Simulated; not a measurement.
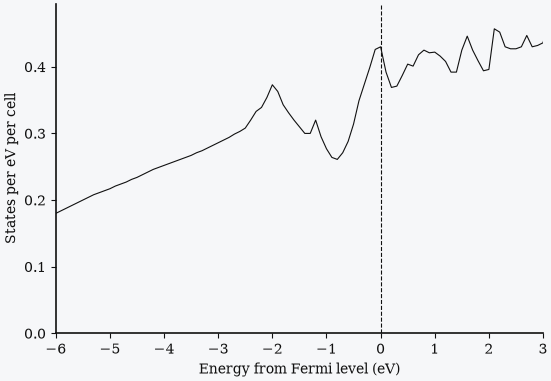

Density of states. Energies are counted from the Fermi level.

System: bcc Cd, space group Im-3m, 1 atom in the primitive cell; cubic a = 3.569 Å.

PBEsol, PseudoDojo PBEsol stringent, no spin polarisation, no spin-orbit coupling, 10×10×10 k mesh in the self-consistent step, 1633 eV cutoff, Fermi-Dirac smearing of 0.01 eV.

> What is the density of states at the Fermi level?

It is a metal. The density of states at the Fermi level is about 0.4 per eV and cell (mean within 0.25 eV).

The density of states comes from the program's own step for it, whose mesh and broadening can differ from those of the self-consistent step. This isn't the form of Cd at room conditions, which is hcp.

The run behind this needed 3 s on 2 threads of Intel Xeon 6975P-C (Granite Rapids). The host was shared with other jobs. The program was a development build.
